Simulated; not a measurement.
# GaP (F-43m): least direct gap against volume

The cell of GaP (F-43m) is scaled evenly and the response computed anew at each volume, on one mesh.

Symmetry: F-43m, No. 216, cubic system. Conventional cell: a = 5.451 Å, b = 5.451 Å, c = 5.451 Å, α = 90.00°, β = 90.00°, γ = 90.00°. Around Ga on site a lie 4 P at 2.36 Å. P on site c has 4 Ga at 2.36 Å as nearest neighbours.

Method: PBE, independent particles, k-mesh 8×8×8 with interpolation inside its cells, Gaussian parameter 0.1 eV.

Launch of the response step: `dft run input.yaml --threads 4 --pin off --max-ram 8192MiB --backend cpu --events-out ev --progress --plain --runs-dir out`. The series took 24 s in all, on 4 threads of Intel(R) Xeon(R) CPU @ 2.60GHz (Ice Lake), on a shared host.

| V/V₀ | V (Å³, primitive cell) | least direct gap (eV) |
| --- | --- | --- |
| 0.94 | 38.05 | 2.347 |
| 0.96 | 38.86 | 2.169 |
| 0.98 | 39.67 | 1.996 |
| 1.00 | 40.48 | 1.828 |
| 1.02 | 41.29 | 1.665 |
| 1.04 | 42.10 | 1.507 |
| 1.06 | 42.91 | ? |

For small changes the quantity should be close to linear in ln V.

Working, on the rows shown:

| x = ln(V/V₀) | y = least direct gap |
| --- | --- |
| -0.0618754 | 2.347 |
| -0.040822 | 2.169 |
| -0.0202027 | 1.996 |
| 0 | 1.828 |
| 0.0198026 | 1.665 |
| 0.0392207 | 1.507 |

Means: x̄ = -0.010646, ȳ = 1.9187. Σ(x − x̄)(y − ȳ) = -0.05945, Σ(x − x̄)² = 0.007154. Slope = -0.05945 / 0.007154 = -8.311; intercept = ȳ − slope · x̄ = 1.8302. The line misses the rows shown by at most 0.0028 eV.

Fill in the last column of the withheld row.

At x = 0.058269 the line gives y = 1.3459 eV. The run gave 1.353 eV, so the extrapolation is off by 0.0071 eV, 0.7 % of the range in the table.

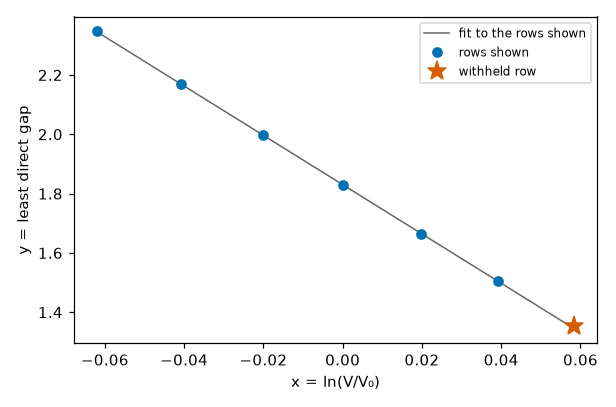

Between the rows on either side of x = 0 the slope is (1.665 − 1.996) / (0.019803 − (-0.020203)) = -8.274. That is a volume deformation potential of -8.3 eV: the least direct gap on this mesh widens by 83 meV for each per cent of compression. PBE gaps are as a rule too small. Spin-orbit coupling is left out.
